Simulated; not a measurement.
**BaTiO3: what the settings do to the optical spectrum**

How far do the settings move the optical read-outs of BaTiO3?

Program: an electronic-structure code. Level of theory: DFT, PBE, plane-wave PAW, default files, scalar-relativistic, independent-particle optical response without local fields. Results are calculated unless marked as measured.

### 1. Set-up

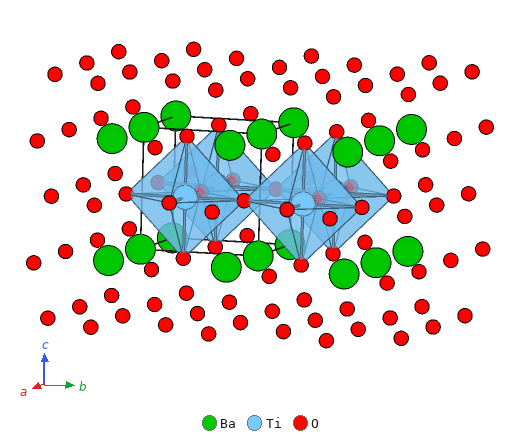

The starting structure, seen slightly off an axis (barium green, titanium blue, oxygen red). 2×2×1 cells are drawn. Some periodic images of atoms are drawn too.

As a file:

```cif
data_structure
_symmetry_space_group_name_H-M 'P4/mmm'
_symmetry_Int_Tables_number 123
_cell_length_a 3.9998
_cell_length_b 3.9998
_cell_length_c 4.0180
_cell_angle_alpha 90.000
_cell_angle_beta 90.000
_cell_angle_gamma 90.000
_cell_volume 64.28
loop_
_atom_site_label
_atom_site_type_symbol
_atom_site_symmetry_multiplicity
_atom_site_Wyckoff_symbol
_atom_site_fract_x
_atom_site_fract_y
_atom_site_fract_z
_atom_site_occupancy
Ba1 Ba 1 a 0.00000 0.00000 0.00000 1
Ti1 Ti 1 d 0.50000 0.50000 0.50000 1
O1 O 2 e 0.00000 0.50000 0.50000 1
O2 O 1 c 0.50000 0.50000 0.00000 1
```

### 2. Spectrum

The spectrum is a sum over vertical transitions between filled and empty bands at the fixed density, so many empty bands are needed.

Contents of input.yaml:

```yaml
crystal:
  lattice:
    - [3.9998, 0.0, 0.0]
    - [0.0, 3.9998, 0.0]
    - [0.0, 0.0, 4.018]
  atoms:
    - { symbol: Ba, position: [0.0, 0.0, 0.0] }
    - { symbol: Ti, position: [0.5, 0.5, 0.5] }
    - { symbol: O, position: [0.0, 0.5, 0.5] }
    - { symbol: O, position: [0.5, 0.0, 0.5] }
    - { symbol: O, position: [0.5, 0.5, 0.0] }
kpoints:
  mp_grid: { grid: [6, 6, 6] }
scf:
  occupations: { method: fixed }
hamiltonian:
  xc: pbe
  pseudopotentials: { kind: paw }
output:
  optics:
    e_range: [0, 14]
    de: 0.05
    sigma: 0.1
    nscf_kmesh: { grid: [6, 6, 6] }
    bands: { spectra_wanted_up_to: 14 }
```

Command:

```bash
$ dft run input.yaml --threads 4 --pin off --max-ram 8192MiB --backend cpu --events-out ev --progress --plain --runs-dir out
```

Numbers of over 12 decimals in the logs are rounded to 6 here.

What it wrote:

```text
[...]
Crystal: 5 atoms, lattice volume = 64.282 Å³
Basis set: ecut = 420 eV, 1237 PW (Γ)
Bands: 25, of which v1, the nominal top of the filled ones, is band 20 counted from 1 (19 counted from 0)
[...]
Space group: P4/mmm (ITA 123), of the structure as read, at distance tolerance 4.0e-5 Å
k-points: 40 of 216
[...]
preconditioner: auto → Resta (q_TF=auto, 2.521 Å⁻¹)  ε∞=5.9  [insulator: Δε(μ)=1.781 eV  Ē_g=11.813 eV  n_scr=18 (ndim 8)  ℏωp=26.2 eV  f_vac=0.000  ε∞_Penn≈5.9]
[...]
SCF 1 converged in 10 iterations: F = -10159.562691 eV  dr2 = 6.88e-13
[...]
SCF converged after 10 iterations
Free energy (F): -10159.562691 eV
[...]
Fermi energy:    10.275771 eV
[...]
(head of the table of spectra)
# eps_inf(xx yy zz) = 6.842485 6.842485 6.819392
# eps_inf_bands = all
# eps_inf_summed_bands(xx yy zz) = 6.607813 6.607813 6.588176
# eps_inf_completed(xx yy zz) = 6.842485 6.842485 6.819392
# k_sum = mesh_cells
# eps2_relative_error = 0.0022
# eps_inf_relative_error = 0.0042
# f_sum_n_eff(xx yy zz) = 22.104984 22.104984 22.107901 of n_electrons = 40.000000
# f_sum_n_eff_momentum_only(xx yy zz) = 19.547358 19.547358 19.570053
# n_bands = 44
# n_bands_set_by = photon_energy
# valid_up_to_ev = 17.121303
# evaluated_top_ev = 77.950000
# all_electron_strengths = true
# band_completion = completed
# lanczos_steps = 22
# wanted_up_to_ev = 14.000000
# change_inside_cells = 0.0050 (estimated)
```

Run time: 57 s. Hardware: 4 threads of Intel Xeon at 2.50GHz (Skylake/Cascade Lake), shared host; peak memory 1.1 GiB; 3.4 min of CPU time.

This step gave:

- electronic dielectric constant ε∞, mean over x, y and z (by symmetry where fewer were run): 6.835
- absorption onset, first axis (α over 10⁴ cm⁻¹, or the direct gap if that lies higher): 1.935 eV
- main peak of Im epsilon, first axis: 4.060 eV
- photocurrent from vertical transitions in a film 500 nm thick on a perfect mirror (two passes), AM1.5G, no front reflection, all carriers collected: 15.87 mA/cm²
- least direct gap on the mesh: 1.908 eV
- bands summed: 44
- spectra valid up to: 17.12 eV
- program's estimate of the k-sum error in Im epsilon: 0.22 %
- electrons in the f-sum: 22.10

Table of Im ε by photon energy; read off at these points:

```tsv
photon energy (eV)	E ∥ x or y	E ∥ z
1.50	0	0
2.00	0.570	0.599
2.50	2.54	2.52
3.00	4.10	4.16
3.50	6.44	6.40
4.00	9.69	9.38
4.25	9.85	9.81
4.50	5.59	5.51
5.00	3.55	3.59
5.50	2.76	2.80
6.00	2.54	2.50
6.50	4.11	3.98
7.00	4.65	4.64
7.50	3.64	3.54
8.00	3.85	3.79
8.50	5.12	4.96
8.80	5.46	5.34
9.00	4.80	4.81
9.50	4.09	4.13
10.00	4.72	4.68
10.50	4.46	4.44
11.00	3.58	3.58
11.50	2.74	2.77
12.00	2.68	2.66
12.50	1.34	1.36
13.00	1.16	1.18
```

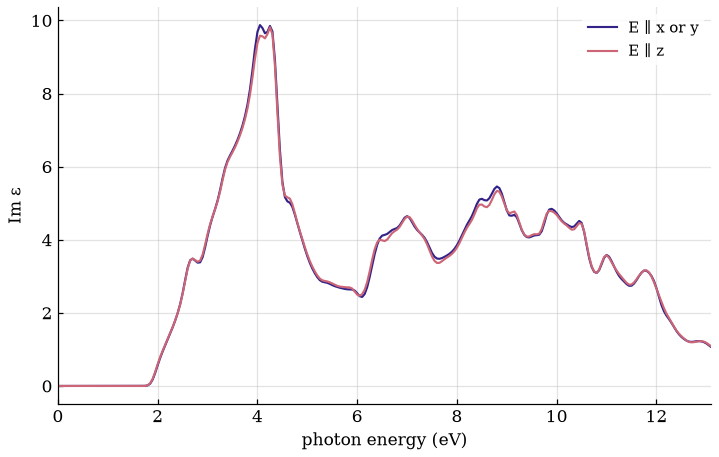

Im ε against photon energy.

### 3. Scissors of 0.4 eV

A scissors shift moves all empty bands up rigidly, as a cheap stand-in for the quasiparticle correction.

input.yaml, as its differences from that of step 2:

```diff
@@ -23,2 +23,3 @@
     sigma: 0.1
+    scissors: 0.4
     nscf_kmesh: { grid: [6, 6, 6] }
```

What it wrote:

```text
[...]
Crystal: 5 atoms, lattice volume = 64.282 Å³
Basis set: ecut = 420 eV, 1237 PW (Γ)
Bands: 25, of which v1, the nominal top of the filled ones, is band 20 counted from 1 (19 counted from 0)
[...]
k-points: 40 of 216
[...]
SCF 1 converged in 10 iterations: F = -10159.562691 eV  dr2 = 6.88e-13
[...]
SCF converged after 10 iterations
Free energy (F): -10159.562691 eV
[...]
Fermi energy:    10.275771 eV
[...]
(head of the table of spectra)
# eps_inf(xx yy zz) = 6.436329 6.436329 6.415820
# eps_inf_bands = all
# eps_inf_summed_bands(xx yy zz) = 6.172636 6.172636 6.154408
# eps_inf_completed(xx yy zz) = 6.436329 6.436329 6.415820
# k_sum = mesh_cells
# eps2_relative_error = 0.0025
# eps_inf_relative_error = 0.0042
# f_sum_n_eff(xx yy zz) = 21.434637 21.434637 21.437002 of n_electrons = 40.000000
# f_sum_n_eff_momentum_only(xx yy zz) = 18.983957 18.983957 19.010280
# n_bands = 43
# n_bands_set_by = photon_energy
# valid_up_to_ev = 17.034133
# evaluated_top_ev = 78.350000
# all_electron_strengths = true
# band_completion = completed
# lanczos_steps = 19
# wanted_up_to_ev = 14.000000
# change_inside_cells = 0.0049 (estimated)
```

Elapsed: 52 s, on 4 threads; peak memory 1 GiB.

Numbers from this step:

- electronic dielectric constant ε∞, mean over x, y and z (by symmetry where fewer were run): 6.429
- absorption onset, first axis (α over 10⁴ cm⁻¹, or the direct gap if that lies higher): 2.320 eV
- main peak of Im epsilon, first axis: 4.460 eV
- photocurrent from vertical transitions in a film 500 nm thick on a perfect mirror (two passes), AM1.5G, no front reflection, all carriers collected: 8.432 mA/cm²
- least direct gap on the mesh: 2.308 eV
- bands summed: 43
- spectra valid up to: 17.03 eV
- program's estimate of the k-sum error in Im epsilon: 0.25 %
- electrons in the f-sum: 21.43

The Im ε, E ∥ x or y has structure finer than the step of the table below, so its rows give means over 1 eV, whole bins alone (the curve runs from 0 to 13.1 eV). Peaks (eV: height): base run 4.0: 9.87, 8.8: 5.46; scissors of 0.4 eV 4.5: 9.87, 9.2: 5.46.

The runs together, line E ∥ x or y. The Im ε, E ∥ x or y by photon energy; means over each step:

```tsv
photon energy (eV)	base run	scissors of 0.4 eV
1	0	0
2	0.781	0.122
3	4.38	2.79
4	8.29	7.05
5	3.79	6.11
6	2.89	2.74
7	4.26	3.94
8	4.06	3.83
9	4.80	4.94
10	4.47	4.43
11	3.29	3.88
12	2.43	2.92
```

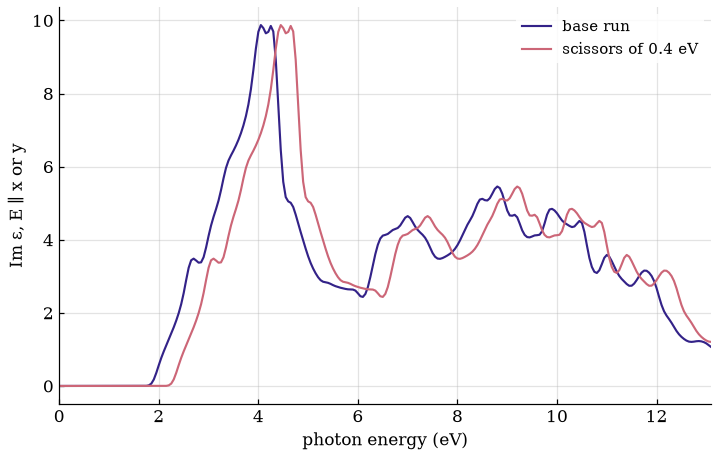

Im ε, E ∥ x or y, plotted against photon energy.

ε∞ goes from 6.83 to 6.43, the least direct gap goes from 1.91 to 2.31 eV, the onset goes from 1.93 to 2.32 eV and the main peak goes from 4.06 to 4.46 eV, at about the same cost.

### 4. Scissors of 0.8 eV

input.yaml, as its differences from that of step 3:

```diff
@@ -23,3 +23,3 @@
     sigma: 0.1
-    scissors: 0.4
+    scissors: 0.8
     nscf_kmesh: { grid: [6, 6, 6] }
```

What it wrote:

```text
[...]
Crystal: 5 atoms, lattice volume = 64.282 Å³
Basis set: ecut = 420 eV, 1237 PW (Γ)
Bands: 25, of which v1, the nominal top of the filled ones, is band 20 counted from 1 (19 counted from 0)
[...]
k-points: 40 of 216
[...]
SCF 1 converged in 10 iterations: F = -10159.562691 eV  dr2 = 6.88e-13
[...]
SCF converged after 10 iterations
Free energy (F): -10159.562691 eV
[...]
Fermi energy:    10.275771 eV
[...]
(head of the table of spectra)
# eps_inf(xx yy zz) = 6.095026 6.095026 6.075709
# eps_inf_bands = all
# eps_inf_summed_bands(xx yy zz) = 5.804719 5.804719 5.787151
# eps_inf_completed(xx yy zz) = 6.095026 6.095026 6.075709
# k_sum = mesh_cells
# eps2_relative_error = 0.0027
# eps_inf_relative_error = 0.0043
# f_sum_n_eff(xx yy zz) = 20.802345 20.802345 20.795843 of n_electrons = 40.000000
# f_sum_n_eff_momentum_only(xx yy zz) = 18.449598 18.449598 18.466848
# n_bands = 42
# n_bands_set_by = photon_energy
# valid_up_to_ev = 17.281224
# evaluated_top_ev = 76.550000
# all_electron_strengths = true
# band_completion = completed
# lanczos_steps = 21
# wanted_up_to_ev = 14.000000
# change_inside_cells = 0.0049 (estimated)
```

Run time: 52 s. Hardware: 4 threads; peak memory 1 GiB; 3.2 min of CPU time.

Read-outs, printed or worked out from the files:

| Property | Result |
| --- | --- |
| electronic dielectric constant ε∞, mean over x, y and z (by symmetry where fewer were run) | 6.089 |
| absorption onset, first axis (α over 10⁴ cm⁻¹, or the direct gap if that lies higher) | 2.710 eV |
| main peak of Im epsilon, first axis | 4.860 eV |
| photocurrent from vertical transitions in a film 500 nm thick on a perfect mirror (two passes), AM1.5G, no front reflection, all carriers collected | 3.736 mA/cm² |
| least direct gap on the mesh | 2.708 eV |
| bands summed | 42 |
| spectra valid up to | 17.28 eV |
| program's estimate of the k-sum error in Im epsilon | 0.27 % |
| electrons in the f-sum | 20.80 |

The Im ε, E ∥ x or y has structure finer than the step of the table below, so its rows give means over 1 eV, whole bins alone (the curve runs from 0 to 13.1 eV). Peaks (eV: height): base run 4.0: 9.87, 8.8: 5.46; scissors of 0.8 eV 4.8: 9.87, 9.6: 5.46.

The runs together, line E ∥ x or y. Im ε, E ∥ x or y against photon energy; means over each step:

```tsv
photon energy (eV)	base run	scissors of 0.8 eV
1	0	0
2	0.781	0
3	4.38	1.41
4	8.29	5.10
5	3.79	7.96
6	2.89	3.31
7	4.26	3.19
8	4.06	4.13
9	4.80	4.38
10	4.47	4.61
11	3.29	4.41
12	2.43	3.11
```

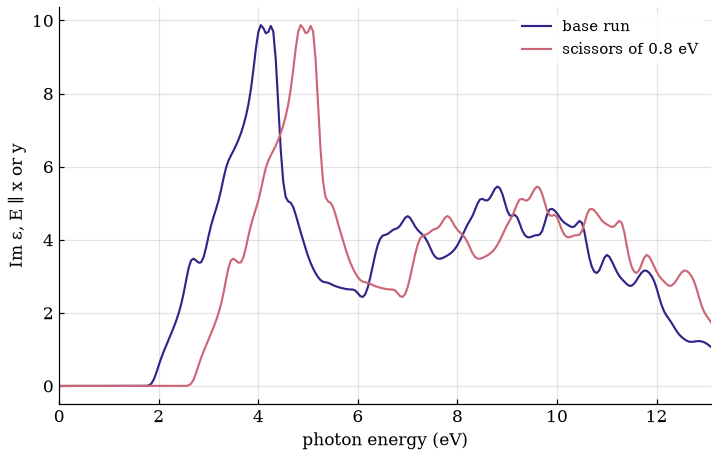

Im ε, E ∥ x or y, plotted against photon energy.

ε∞ goes from 6.83 to 6.09, the least direct gap goes from 1.91 to 2.71 eV, the onset goes from 1.93 to 2.71 eV and the main peak goes from 4.06 to 4.86 eV, at about the same cost.

### 5. Scissors of 1.2 eV

The gap is opened by hand; the transitions move up and the static response falls.

input.yaml, as its differences from that of step 4:

```diff
@@ -23,3 +23,3 @@
     sigma: 0.1
-    scissors: 0.8
+    scissors: 1.2
     nscf_kmesh: { grid: [6, 6, 6] }
```

What it wrote:

```text
[...]
Crystal: 5 atoms, lattice volume = 64.282 Å³
Basis set: ecut = 420 eV, 1237 PW (Γ)
Bands: 25, of which v1, the nominal top of the filled ones, is band 20 counted from 1 (19 counted from 0)
[...]
k-points: 40 of 216
[...]
SCF 1 converged in 10 iterations: F = -10159.562691 eV  dr2 = 6.88e-13
[...]
SCF converged after 10 iterations
Free energy (F): -10159.562691 eV
[...]
Fermi energy:    10.275771 eV
[...]
(head of the table of spectra)
# eps_inf(xx yy zz) = 5.802595 5.802595 5.784386
# eps_inf_bands = all
# eps_inf_summed_bands(xx yy zz) = 5.516531 5.516531 5.500033
# eps_inf_completed(xx yy zz) = 5.802595 5.802595 5.784386
# k_sum = mesh_cells
# eps2_relative_error = 0.0027
# eps_inf_relative_error = 0.0043
# f_sum_n_eff(xx yy zz) = 20.802345 20.802345 20.795843 of n_electrons = 40.000000
# f_sum_n_eff_momentum_only(xx yy zz) = 18.449598 18.449598 18.466848
# n_bands = 42
# n_bands_set_by = photon_energy
# valid_up_to_ev = 17.681224
# evaluated_top_ev = 76.950000
# all_electron_strengths = true
# band_completion = completed
# lanczos_steps = 19
# wanted_up_to_ev = 14.000000
# change_inside_cells = 0.0048 (estimated)
```

Run time: 51 s. Hardware: 4 threads; peak memory 1 GiB.

Numbers from this step:

```
electronic dielectric constant ε∞, mean over x, y and z (by symmetry where fewer were run)                                                          : 5.797
absorption onset, first axis (α over 10⁴ cm⁻¹, or the direct gap if that lies higher)                                                               : 3.108 eV
main peak of Im epsilon, first axis                                                                                                                 : 5.260 eV
photocurrent from vertical transitions in a film 500 nm thick on a perfect mirror (two passes), AM1.5G, no front reflection, all carriers collected : 1.287 mA/cm²
least direct gap on the mesh                                                                                                                        : 3.108 eV
spectra valid up to                                                                                                                                 : 17.68 eV
```

The runs together, line E ∥ x or y. The Im ε, E ∥ x or y by photon energy; read off at these points:

```tsv
photon energy (eV)	base run	scissors of 1.2 eV
1.50	0	0
2.00	0.570	0
2.50	2.54	0
3.00	4.10	0.0162
3.50	6.44	1.60
4.00	9.69	3.37
4.50	5.59	5.68
5.00	3.55	7.70
5.25	2.89	9.87
5.50	2.76	9.70
6.00	2.54	4.44
6.50	4.11	2.85
7.00	4.65	2.64
7.50	3.64	3.30
8.00	3.85	4.32
8.50	5.12	4.14
8.80	5.46	3.49
9.00	4.80	3.57
9.50	4.09	4.65
10.00	4.72	5.46
10.50	4.46	4.26
11.00	3.58	4.69
11.50	2.74	4.35
12.00	2.68	3.09
12.50	1.34	2.93
13.00	1.16	3.15
```

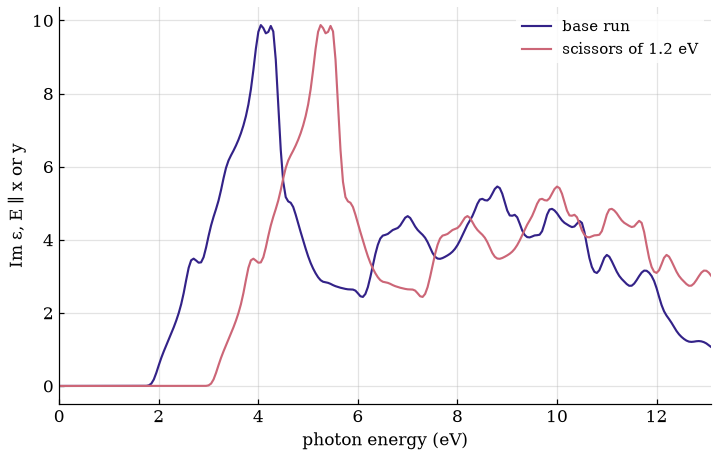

Im ε, E ∥ x or y, plotted against photon energy.

ε∞ goes from 6.83 to 5.80, the least direct gap goes from 1.91 to 3.11 eV, the onset goes from 1.93 to 3.11 eV and the main peak goes from 4.06 to 5.26 eV, at about the same cost.

### 6. Scissors of 1.6 eV

input.yaml, as its differences from that of step 5:

```diff
@@ -23,3 +23,3 @@
     sigma: 0.1
-    scissors: 1.2
+    scissors: 1.6
     nscf_kmesh: { grid: [6, 6, 6] }
```

What it wrote:

```text
[...]
Crystal: 5 atoms, lattice volume = 64.282 Å³
Basis set: ecut = 420 eV, 1237 PW (Γ)
Bands: 25, of which v1, the nominal top of the filled ones, is band 20 counted from 1 (19 counted from 0)
[...]
k-points: 40 of 216
[...]
SCF 1 converged in 10 iterations: F = -10159.562691 eV  dr2 = 6.88e-13
[...]
SCF converged after 10 iterations
Free energy (F): -10159.562691 eV
[...]
Fermi energy:    10.275771 eV
[...]
(head of the table of spectra)
# eps_inf(xx yy zz) = 5.547217 5.547217 5.531430
# eps_inf_bands = all
# eps_inf_summed_bands(xx yy zz) = 5.239670 5.239670 5.224301
# eps_inf_completed(xx yy zz) = 5.547217 5.547217 5.531430
# k_sum = mesh_cells
# eps2_relative_error = 0.0028
# eps_inf_relative_error = 0.0042
# f_sum_n_eff(xx yy zz) = 20.234818 20.234818 20.237050 of n_electrons = 40.000000
# f_sum_n_eff_momentum_only(xx yy zz) = 17.974319 17.974319 17.994836
# n_bands = 41
# n_bands_set_by = photon_energy
# valid_up_to_ev = 17.439042
# evaluated_top_ev = 77.300000
# all_electron_strengths = true
# band_completion = completed
# lanczos_steps = 14
# wanted_up_to_ev = 14.000000
# change_inside_cells = 0.0031 (estimated)
```

It took 48 s on 4 threads; peak memory 1 GiB; 2.8 min of CPU time.

Numbers from this step:

```
electronic dielectric constant ε∞, mean over x, y and z (by symmetry where fewer were run)                                                          : 5.542
absorption onset, first axis (α over 10⁴ cm⁻¹, or the direct gap if that lies higher)                                                               : 3.508 eV
main peak of Im epsilon, first axis                                                                                                                 : 5.660 eV
photocurrent from vertical transitions in a film 500 nm thick on a perfect mirror (two passes), AM1.5G, no front reflection, all carriers collected : 0.4090 mA/cm²
least direct gap on the mesh                                                                                                                        : 3.508 eV
bands summed                                                                                                                                        : 41
spectra valid up to                                                                                                                                 : 17.44 eV
program's estimate of the k-sum error in Im epsilon                                                                                                 : 0.28 %
electrons in the f-sum                                                                                                                              : 20.23
```

The Im ε, E ∥ x or y has structure finer than the step of the table below, so its rows give means over 1 eV, whole bins alone (the curve runs from 0 to 13.1 eV). Peaks (eV: height): base run 4.0: 9.87, 8.8: 5.46; scissors of 1.6 eV 5.7: 9.87, 10.4: 5.45.

The runs together, line E ∥ x or y. The Im ε, E ∥ x or y by photon energy; means over each step:

```tsv
photon energy (eV)	base run	scissors of 1.6 eV
1	0	0
2	0.781	0
3	4.38	0.00862
4	8.29	2.09
5	3.79	5.97
6	2.89	7.30
7	4.26	2.95
8	4.06	3.53
9	4.80	3.98
10	4.47	4.74
11	3.29	4.46
12	2.43	4.12
```

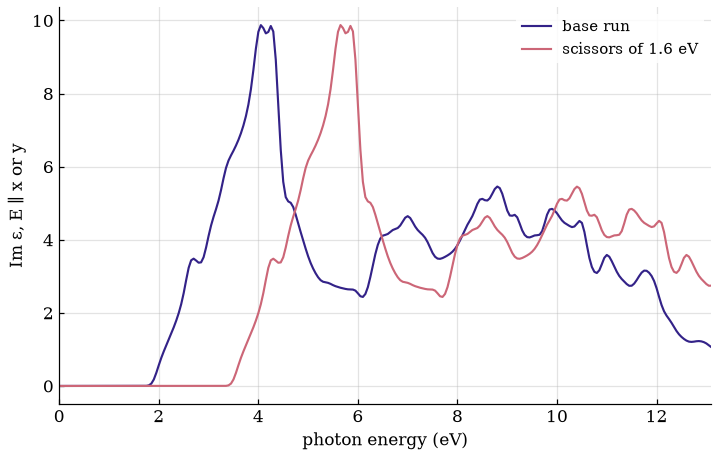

Im ε, E ∥ x or y against photon energy.

ε∞ goes from 6.83 to 5.54, the least direct gap goes from 1.91 to 3.51 eV, the onset goes from 1.93 to 3.51 eV and the main peak goes from 4.06 to 5.66 eV, at about the same cost.

(Continued in part 2 of 2.)

[Logs are printed without paths, hosts, clocks, repeated set-up lines and the standing remarks that a program may print on its own settings, such as how far it seeks lower states.]

[Hosts, paths, dates, database ids (printed as entryN), source tags and the programs' standing remarks are cut or masked in the printed files.]
